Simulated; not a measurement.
# Neighbours in LaIn₃, shell by shell

LaIn₃ in the cubic space group Pm3̄m, with a = 4.768 Å. Cell and atoms were relaxed with r²SCAN.

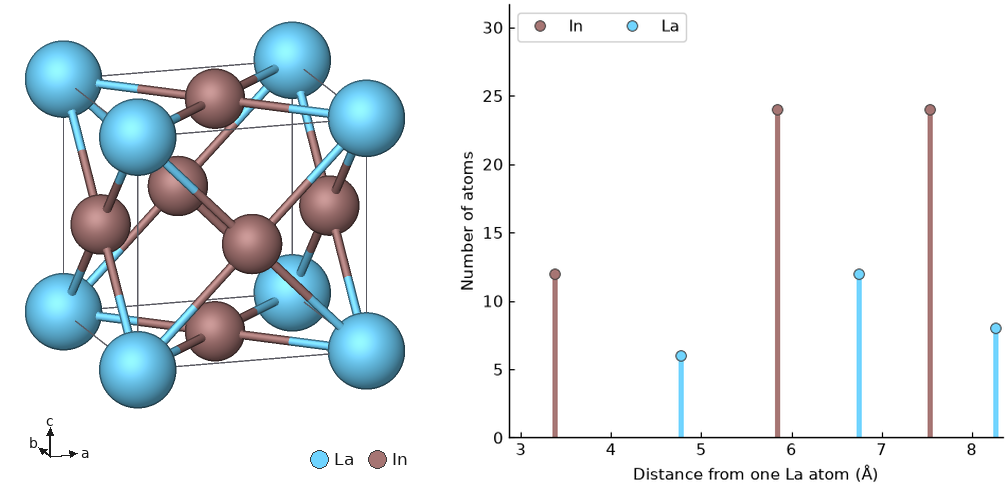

Counting outward from one La, the atoms come in shells: 12 In at 3.37 Å, 6 La at 4.77 Å, 24 In at 5.84 Å and 12 La at 6.74 Å. A pair distribution function has its peaks at these distances, each broadened by the atoms' motion. The nearest other La atoms lie 4.77 Å away, 1.41 times as far as the first shell.

```
distance (Å)  element  atoms
       3.371       In     12
       4.768       La      6
       5.839       In     24
       6.742       La     12
       7.538       In     24
       8.258       La      8
```

Cost of the run (cell relaxation, r2SCAN, LaIn3, 4 atoms, k-mesh 8×8×8, cutoff 500 eV): 14 s of wall time on 4 threads of Arm Neoverse V1, shared host.
